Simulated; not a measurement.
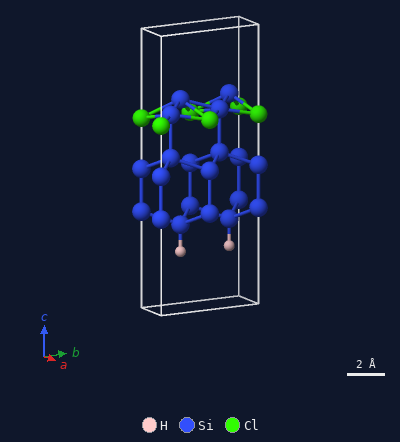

*The starting structure (ball-and-stick view of the 1 × 2 repeat of the cell, with the vacuum cut short, seen slightly off an axis). An atom can appear more than once, as a periodic image.*

## Si₆HCl: geometry relaxation (part 1 of 4)

Si₆HCl (slab, 8 atoms in the cell), computed with DFT r2SCAN, scalar-relativistic, plane waves, PAW, spin-polarised.

The structure derives from an entry of the Crystallography Open Database. The input holds or restrains some coordinates. Forces given for the steps count only the free coordinates.

Input
```yaml
crystal:
  lattice:
    - [3.8496250474, 0.0, 0.0]
    - [-1.9248125237, 3.3338730861, 0.0]
    - [0.0, 0.0, 27.5622128004]
  atoms:
    - { symbol: H, position: [0.3333333333, 0.6666666667, 0.3083932362] }
    - { symbol: Si, position: [0.3333333333, 0.6666666667, 0.3624527563] }
    - { symbol: Si, position: [0.0, 0.0, 0.3909628556] }
    - { symbol: Si, position: [0.0, 0.0, 0.4764355617] }
    - { symbol: Si, position: [0.6666666667, 0.3333333333, 0.5044665672] }
    - { symbol: Si, position: [0.6666666667, 0.3333333333, 0.5906895267] }
    - { symbol: Si, position: [0.3333333333, 0.6666666667, 0.6127227624] }
    - { symbol: Cl, position: [0.0, 0.0, 0.5778924675], spin: 1.0 }
basis:
  ecutwfc: 500
kpoints:
  mp_grid: { grid: [9, 9, 1] }
hamiltonian:
  xc: r2scan
scf:
  occupations: { method: gaussian, width: 0.05 }
output:
  forces: true
  eigenvalues: true
  populations: true
  write_density: true
  write_potential: true
  elf: true
  volumetric_format: npy
magnetization:
  spin_polarized: true
relax:
  adjacent_minimum: "off"
  f_tol: 0.03
  max_steps: 70
  constraints: [{ sites: [0, 1, 2] }]
efield:
  axis: 3
  dipole_correction: true
```

Command:
```bash
dft run input.yaml --threads 2 --pin off --max-ram 5120MiB --backend cpu --events-out ev --progress --plain --runs-dir out
```

What the program printed
```
Engine: dft, x86_64-unknown-linux-gnu
Pseudopotentials: kind: paw
Pseudopotential: H, paw, valence charge 1, recommended cutoff 500 eV (meta_gga), H.paw
Pseudopotential: Si, paw, valence charge 4, recommended cutoff 500 eV (meta_gga), Si.paw
Pseudopotential: Cl, paw, valence charge 7, recommended cutoff 500 eV (meta_gga), Cl.paw
Functional definition: r2SCAN
  parameter k0 = 0.174
  parameter k1 = 0.065
  parameter a1 = 4.9479
  exchange = r2scan_x(k0 = k0, k1 = k1, a1 = a1)
  correlation = r2scan_c
Crystal: 8 atoms, lattice volume = 353.738 Å³
Basis set: ecut = 500 eV, 8879 PW (Γ), exchange–correlation on 120×120×864 points (64 copies of the dense FFT grid, shifted against one another)
Bands: 25, of which v1, the nominal top of the filled ones, is band 16 counted from 1 (15 counted from 0)
Symmetry: 6 space group operations
k-points: 12 of 81 (time reversal used)
Non-local potential: H, projectors of the file, l = 0: 2, l = 1: 1
Non-local potential: Si, projectors of the file, l = 0: 2, l = 1: 2, l = 2: 2
Non-local potential: Cl, projectors of the file, l = 0: 2, l = 1: 2, l = 2: 2
PAW form: soft (Blöchl's): semilocal exchange-correlation on the pseudo side does not see the compensation charge
PAW frozen core: Si, regenerated for the run's functional (the file was generated under x = pbe(κ = 0.804, μ = 0.2195149727645171), c = pbe(β = 0.06672455060314922))
PAW frozen core: Cl, regenerated for the run's functional (the file was generated under x = pbe(κ = 0.804, μ = 0.2195149727645171), c = pbe(β = 0.06672455060314922))
PAW one-centre angular grid: H, 302 points (default); XC on 160 Gauss nodes
PAW one-centre angular grid: Si, 302 points (default); XC on 160 Gauss nodes
PAW one-centre angular grid: Cl, 302 points (default); XC on 160 Gauss nodes
Initial density: superposition of atomic densities (neutral atoms: chi_scale 0, normalization atom)
Starting moments: Σ|m| = 1 μB on 1 of 8 sites
Initial wavefunctions: pseudopotential atomic-orbital guess
Functional: x = r2scan, c = r2scan; τ floored in thin density (d = 2e-4 eV/Å³)
SCF iter   1: F=—  HF=-4928.768567 eV  |F-HF|=—  |Δ(HF+E_count)|=         —  Δρ=1.81e-2 (↑1.81e-2 ↓1.65e-2)  dr2=3.75e0  dr2_τ=3.10e-2  dr2_m=1.82e-1  M=0.150 μB ∫|m|=0.204 μB  β_m=0.30  ethr=3.10e-3  p=0.000 e·Å  D=5.05e-8 V/Å  ΔV_dip=-0.00 eV  dr2_dipole=1.55e-1  V_vac-E_F(+/−)=6.12/6.12 eV  ⟨swp⟩=11.2  Hψ=4609  notcnv=0  defer=5
efield: sawtooth ramp at fractional position 0.9106 (placed from the atoms, in the widest stretch of the axis that holds none; the zero of the levels goes with the place), width 0.1000; the density the first Hamiltonian is built on has a dipole p = 0.000 e·Å; the dipole correction subtracts the counter field D = 5.05e-8 V/Å, which shifts the + side's vacuum level by -0.00 eV against the − side's; the planar-averaged density in the ramp window peaks in size at 4.5e-7 e/Å³
preconditioner: auto → LDOS  [metal: Δε(μ)=0.046 eV  Ē_g=9.376 eV  σ=0.050 eV  W_gap=0.46  n_scr=16 (ndim 8)  ℏωp=10.8 eV  f_vac=0.568  D(μ)=2.90/eV (n_scr^D=10)]
spin=Collinear: LDOS preconditioning applied to the charge; magnetization (m = ρ↑ − ρ↓) channel mixes plain (no charge-response kernel on spin).
SCF iter   2: F=—  HF=-4928.735863 eV  |F-HF|=—  |Δ(HF+E_count)|=   3.27e-2  Δρ=1.29e-2 (↑1.29e-2 ↓1.19e-2)  dr2=2.13e0  dr2_τ=3.15e-3  dr2_m=1.05e-1  M=0.125 μB ∫|m|=0.159 μB  β_m=0.30  ethr=3.10e-3  p=-0.031 e·Å  D=-1.59e-2 V/Å  ΔV_dip=0.44 eV  dr2_dipole=1.71e-1  V_vac-E_F(+/−)=5.89/5.45 eV  ⟨swp⟩=2.2  Hψ=998  notcnv=0  defer=54  κ⁻¹=1.0e0(r=1)
SCF iter   3: F=—  HF=-4928.638924 eV  |F-HF|=—  |Δ(HF+E_count)|=   9.69e-2  Δρ=4.86e-3 (↑4.81e-3 ↓4.86e-3)  dr2=4.48e-1  dr2_τ=9.47e-4  dr2_m=5.98e-2  M=0.113 μB ∫|m|=0.126 μB  β_m=0.30  ethr=3.10e-3  p=-0.075 e·Å  D=-3.83e-2 V/Å  ΔV_dip=1.06 eV  dr2_dipole=1.35e-1  V_vac-E_F(+/−)=5.25/4.19 eV  ⟨swp⟩=2.7  Hψ=1018  notcnv=0  defer=54  κ⁻¹=5.4e-3(r=2)
SCF iter   4: F=—  HF=-4928.656979 eV  |F-HF|=—  |Δ(HF+E_count)|=   1.81e-2  Δρ=3.50e-3 (↑3.50e-3 ↓3.31e-3)  dr2=1.05e-1  dr2_τ=3.58e-4  dr2_m=3.34e-2  M=0.101 μB ∫|m|=0.110 μB  β_m=0.30  ethr=1.40e-3  p=-0.024 e·Å  D=-1.23e-2 V/Å  ΔV_dip=0.34 eV  dr2_dipole=3.03e-2  V_vac-E_F(+/−)=4.85/4.51 eV  ⟨swp⟩=2.5  Hψ=1048  notcnv=0  defer=56  κ⁻¹=1.5e-3(r=3)
SCF iter   5: F=—  HF=-4928.666609 eV  |F-HF|=—  |Δ(HF+E_count)|=   9.63e-3  Δρ=2.68e-3 (↑2.68e-3 ↓2.64e-3)  dr2=3.04e-2  dr2_τ=1.63e-4  dr2_m=1.95e-2  M=0.073 μB ∫|m|=0.085 μB  β_m=0.30  ethr=3.27e-4  p=0.002 e·Å  D=9.13e-4 V/Å  ΔV_dip=-0.03 eV  dr2_dipole=5.10e-3  V_vac-E_F(+/−)=4.57/4.59 eV  ⟨swp⟩=3.0  Hψ=870  notcnv=0  defer=55  κ⁻¹=1.3e-3(r=4)
SCF iter   6: F=—  HF=-4928.674304 eV  |F-HF|=—  |Δ(HF+E_count)|=   7.70e-3  Δρ=1.97e-3 (↑1.97e-3 ↓1.90e-3)  dr2=4.64e-3  dr2_τ=1.06e-4  dr2_m=1.14e-2  M=0.052 μB ∫|m|=0.065 μB  β_m=0.30  ethr=9.50e-5  p=0.022 e·Å  D=1.13e-2 V/Å  ΔV_dip=-0.31 eV  dr2_dipole=2.73e-4  V_vac-E_F(+/−)=4.40/4.71 eV  ⟨swp⟩=3.2  Hψ=1072  notcnv=0  defer=55  κ⁻¹=3.0e-4(r=5)
SCF iter   7: F=—  HF=-4928.681080 eV  |F-HF|=—  |Δ(HF+E_count)|=   6.78e-3  Δρ=1.46e-3 (↑1.46e-3 ↓1.45e-3)  dr2=7.47e-4  dr2_τ=5.40e-5  dr2_m=6.70e-3  M=0.039 μB ∫|m|=0.052 μB  β_m=0.30  ethr=1.45e-5  p=0.026 e·Å  D=1.35e-2 V/Å  ΔV_dip=-0.37 eV  dr2_dipole=1.18e-5  V_vac-E_F(+/−)=4.33/4.70 eV  ⟨swp⟩=2.6  Hψ=1108  notcnv=0  defer=55  κ⁻¹=5.8e-5(r=6)
SCF iter   8: F=—  HF=-4928.685256 eV  |F-HF|=—  |Δ(HF+E_count)|=   4.18e-3  Δρ=1.11e-3 (↑1.10e-3 ↓1.11e-3)  dr2=1.35e-4  dr2_τ=3.11e-5  dr2_m=3.92e-3  M=0.032 μB ∫|m|=0.042 μB  β_m=0.38  ethr=2.33e-6  p=0.025 e·Å  D=1.26e-2 V/Å  ΔV_dip=-0.35 eV  dr2_dipole=9.84e-6  V_vac-E_F(+/−)=4.34/4.69 eV  ⟨swp⟩=2.0  Hψ=1044  notcnv=0  defer=55
Mixer restart at iter 8: flushing history
spin-set hold released at iteration 8 (site moments contracting): the magnetisation degrees of freedom join the quasi-Newton model from the next iteration; the mixer history was flushed
SCF iter   9: F=—  HF=-4928.687935 eV  |F-HF|=—  |Δ(HF+E_count)|=   2.68e-3  Δρ=7.78e-4 (↑7.71e-4 ↓7.78e-4)  dr2=7.08e-5  dr2_τ=1.88e-5  dr2_m=1.93e-3  M=0.024 μB ∫|m|=0.032 μB  β_m=0.30  ethr=4.21e-7  p=0.025 e·Å  D=1.27e-2 V/Å  ΔV_dip=-0.35 eV  dr2_dipole=2.52e-6  V_vac-E_F(+/−)=4.34/4.69 eV  ⟨swp⟩=2.4  Hψ=1009  notcnv=0  defer=55  κ⁻¹=1.0e0(r=1)
SCF iter  10: F=—  HF=-4928.690368 eV  |F-HF|=—  |Δ(HF+E_count)|=   2.43e-3  Δρ=6.08e-5 (↑6.08e-5 ↓6.05e-5)  dr2=5.93e-6  dr2_τ=1.96e-7  dr2_m=1.10e-5  M=0.007 μB ∫|m|=0.010 μB  β_m=0.30  ethr=7.03e-8  p=0.025 e·Å  D=1.28e-2 V/Å  ΔV_dip=-0.35 eV  dr2_dipole=1.18e-7  V_vac-E_F(+/−)=4.35/4.70 eV  ⟨swp⟩=22.5  Hψ=7878  notcnv=0  κ⁻¹=1.7e-3(r=2)
SCF iter  11: F=—  HF=-4928.690384 eV  |F-HF|=—  |Δ(HF+E_count)|=   1.54e-5  Δρ=4.16e-5 (↑4.16e-5 ↓4.09e-5)  dr2=2.04e-6  dr2_τ=9.98e-8  dr2_m=5.17e-6  M=0.006 μB ∫|m|=0.009 μB  β_m=1.20  ethr=1.85e-8  p=0.025 e·Å  D=1.27e-2 V/Å  ΔV_dip=-0.35 eV  dr2_dipole=2.37e-9  V_vac-E_F(+/−)=4.35/4.70 eV  ⟨swp⟩=17.2  Hψ=5814  notcnv=0  κ⁻¹=6.8e-4(r=3)
SCF iter  12: F=—  HF=-4928.690405 eV  |F-HF|=—  |Δ(HF+E_count)|=   2.19e-5  Δρ=1.07e-5 (↑1.07e-5 ↓8.78e-6)  dr2=4.68e-7  dr2_τ=1.57e-8  dr2_m=2.52e-7  M=0.005 μB ∫|m|=0.006 μB  β_m=1.20  ethr=6.38e-9  p=0.025 e·Å  D=1.27e-2 V/Å  ΔV_dip=-0.35 eV  dr2_dipole=3.80e-8  V_vac-E_F(+/−)=4.35/4.70 eV  ⟨swp⟩=17.6  Hψ=6180  notcnv=0  κ⁻¹=2.7e-4(r=4)
SCF iter  13: F=—  HF=-4928.690407 eV  |F-HF|=—  |Δ(HF+E_count)|=   1.66e-6  Δρ=5.59e-6 (↑5.59e-6 ↓3.79e-6)  dr2=1.20e-7  dr2_τ=1.21e-9  dr2_m=5.33e-8  M=0.003 μB ∫|m|=0.004 μB  β_m=1.20  ethr=1.46e-9  p=0.025 e·Å  D=1.27e-2 V/Å  ΔV_dip=-0.35 eV  dr2_dipole=1.05e-11  V_vac-E_F(+/−)=4.35/4.70 eV  ⟨swp⟩=14.7  Hψ=5390  notcnv=0  κ⁻¹=4.0e-5(r=5)
SCF iter  14: F=—  HF=-4928.690408 eV  |F-HF|=—  |Δ(HF+E_count)|=   8.27e-7  Δρ=3.94e-6 (↑3.94e-6 ↓2.51e-6)  dr2=4.91e-8  dr2_τ=3.49e-10  dr2_m=2.73e-8  M=0.002 μB ∫|m|=0.003 μB  β_m=1.20  ethr=3.75e-10  p=0.025 e·Å  D=1.27e-2 V/Å  ΔV_dip=-0.35 eV  dr2_dipole=3.16e-11  V_vac-E_F(+/−)=4.35/4.70 eV  ⟨swp⟩=14.0  Hψ=5247  notcnv=0  κ⁻¹=6.9e-6(r=6)
SCF iter  15: F=-4928.690409 eV  HF=-4928.690409 eV  |F-HF|=9.40e-9  |Δ(HF+E_count)|=   8.58e-7  Δρ=1.26e-6 (↑1.26e-6 ↓8.72e-7)  dr2=3.49e-9  dr2_τ=4.18e-11  dr2_m=3.22e-9  M=0.001 μB ∫|m|=0.001 μB  ethr=1.53e-10  p=0.025 e·Å  D=1.27e-2 V/Å  ΔV_dip=-0.35 eV  dr2_dipole=5.00e-11  V_vac-E_F(+/−)=4.35/4.70 eV  ⟨swp⟩=14.8  Hψ=5561  notcnv=0
WARN: the starting moments were not kept: the SCF closed with an absolute magnetisation of 1.1e-3 μB, where they sum to 1 μB in size (1 site). That is at most 0.1 of that sum. Measured as dr2_m measures the in/out step, that magnetisation stands 1.3e-7 eV from none, at or under the dr2_threshold of 2.3e-5 eV: it is no larger than a step whose dr2_m would equal this threshold. The system may hold no moment; this SCF shows only that its start led to no more than that. To try another start: raise the starting moments (crystal.atoms[].spin, magnetization.per_species, magnetization.initial_magnetization, or on a non-collinear deck that types none of these the spinor_matrix: blocks that start its atoms; where the total moment is fixed, keep their sum and leave initial_magnetization as it is; typed ones take the place of any that the run laid by itself, positive ones on a crystal's lanthanoids without a Hubbard term where scf.initial_density.shell_occupations: [] is typed) or, if the notice of its spin-set hold's release reads "site moments contracting" or "site moments show no strong build", lengthen the hold (scf.mixing.spin_hold: { on: { confirm: 4 } }). Each may lead to a state that holds a moment. A second SCF, from the converged charge density, with the starting moments and any scf.initial_density.shell_occupations laid on it anew, would have followed, and was not run: the deck does not ask for one (magnetization.retry_lost_moments is false, the default). To let it run, set magnetization.retry_lost_moments: true and run the deck again, where that key's refused combinations let it; where memory then withholds it, that run's warning says so.
SCF 1 converged in 15 iterations: F = -4928.690409 eV  dr2 = 3.49e-9
  greatest PAW one-centre occupation: 0.953 electrons in one spin orbital (limit 2), on the Cl atom at site 7 (counted from 0), in its partial waves of l = 0
relax step   1: F+E_penalty+E_count = -4928.69040879 eV  Δ(F+E_penalty+E_count) = +0.000e0 eV  max|allowed force component| = 1.849e0 eV/Å  Δτ_max = 0.0000 Å  (15 SCF iters, dr2 threshold 2.25e-5 eV, accepted)
Initial density: handed on by an earlier stage of this run
Starting moments: Σ|m| = 1 μB on 1 of 8 sites; this step starts from the density that it was given
Initial wavefunctions: those handed on with the density
iter 1 solved again at ethr=4.17e-4 eV; its pass at ethr=3.10e-3 eV (dr2=1.33e-1 eV) is discarded
```

Timing: a run of the r2SCAN relaxation behind this (8 atoms in its input) took 14 min of wall time on 2 threads of Intel Xeon Platinum 8375C (Ice Lake), with a peak memory of 1.5 GiB. The host was shared with other jobs. The program was a development build.
